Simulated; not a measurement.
# BeSe: n-type power factor against doping

BeSe in the cubic space group F4̄3m, with a = 5.085 Å, at 600 K. Bands from the unnamed code (LDA, 22 × 22 × 22 k-points) were interpolated to a fine mesh. Transport follows from them with one relaxation time τ for all states and with bands that stay as they are when carriers are added. The cell is the measured one.

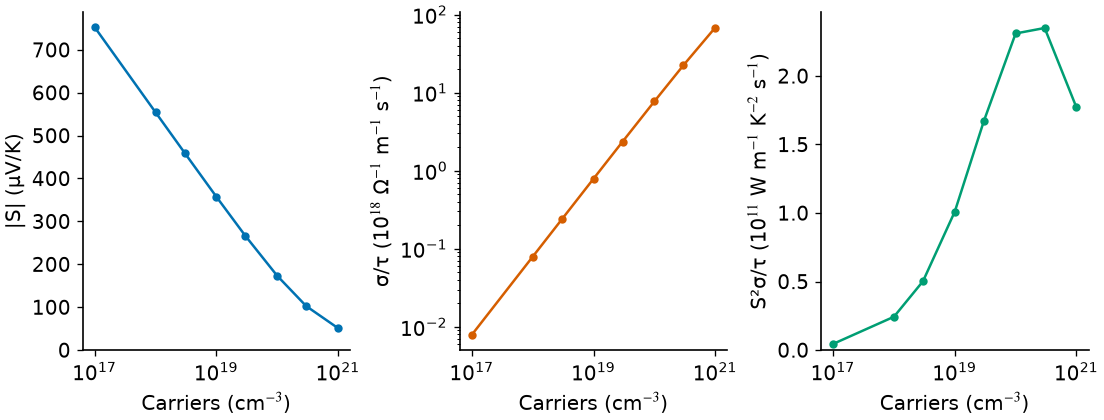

|S| falls with doping while the conductivity rises, so their combination S²σ has a best doping. Of the dopings shown, 3 × 10²⁰ cm⁻³ gives the largest S²σ/τ, 2.35 × 10¹¹ W m⁻¹ K⁻² s⁻¹, with |S| = 102 µV/K. To turn this into a power factor one needs τ, which these bands don't give: with τ = 10 fs it would be 24 µW cm⁻¹ K⁻². Whether the crystal can be doped that far is another question. The runs have no spin–orbit coupling.

Values given without a source come from calculations.

Wall times in the study that this comes from, which may hold more runs than are used here (unnamed code, LDA, BeSe, 2 atoms, cutoff 420 eV), all on 4 threads of Arm Neoverse V2, shared host:

| run | k-mesh | dense mesh | wall time |
| --- | --- | --- | --- |
| SCF | 6×6×6 | – | 0.32 s |
| SCF | 8×8×8 | – | 0.48 s |
| SCF, dense-mesh levels and bands, from a saved state | 8×8×8 | 22×22×22 | 2.4 s |
| SCF and states at listed k-points, from a saved state | 8×8×8 | – | 1.1 s |
